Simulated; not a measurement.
# Phonons of YRh

YRh (space group Pm3̄m, No. 221), a = 3.383 Å. The plot shows phonons computed with PBEsol from force constants that density-functional perturbation theory gave on 4 × 4 × 4 wavevectors (a plane-wave cutoff of 420 eV and 12 × 12 × 12 k-points), at the computed lattice constants.

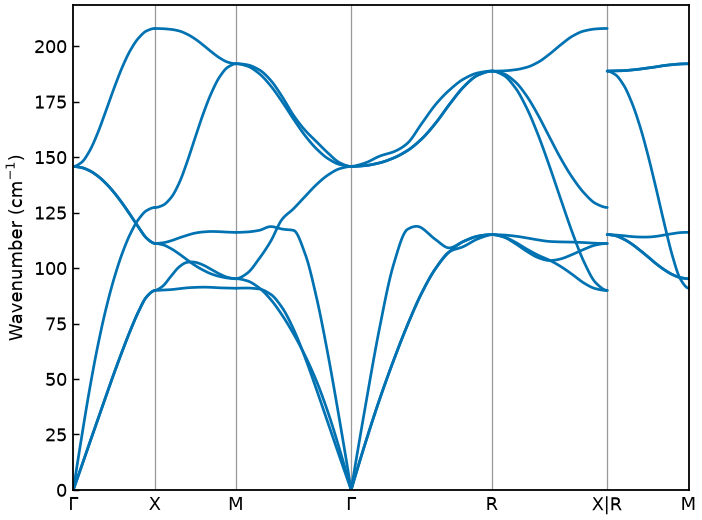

Six branches are drawn, three for each of the two atoms of the primitive cell. On the lines shown the spectrum ends at 208 cm⁻¹, at X. Along Γ–X, for example, the two lowest branches coincide: they are the transverse acoustic pair, which reaches 89.9 cm⁻¹ at X. The zero-point energy comes to 23.7 meV per atom.

```
point              frequencies (cm⁻¹)
    Γ              0.0 (3×), 146 (3×)
    X   89.9 (2×), 111 (2×), 127, 208
    M  90.9, 95.2 (2×), 116, 192 (2×)
    R              115 (3×), 189 (3×)
```

Run time: 7.8 min on 4 threads of Arm Neoverse N1, shared host (DFPT phonons, PBEsol, YRh, 2 atoms, k-mesh 12×12×12, cutoff 420 eV, q-mesh 4×4×4).
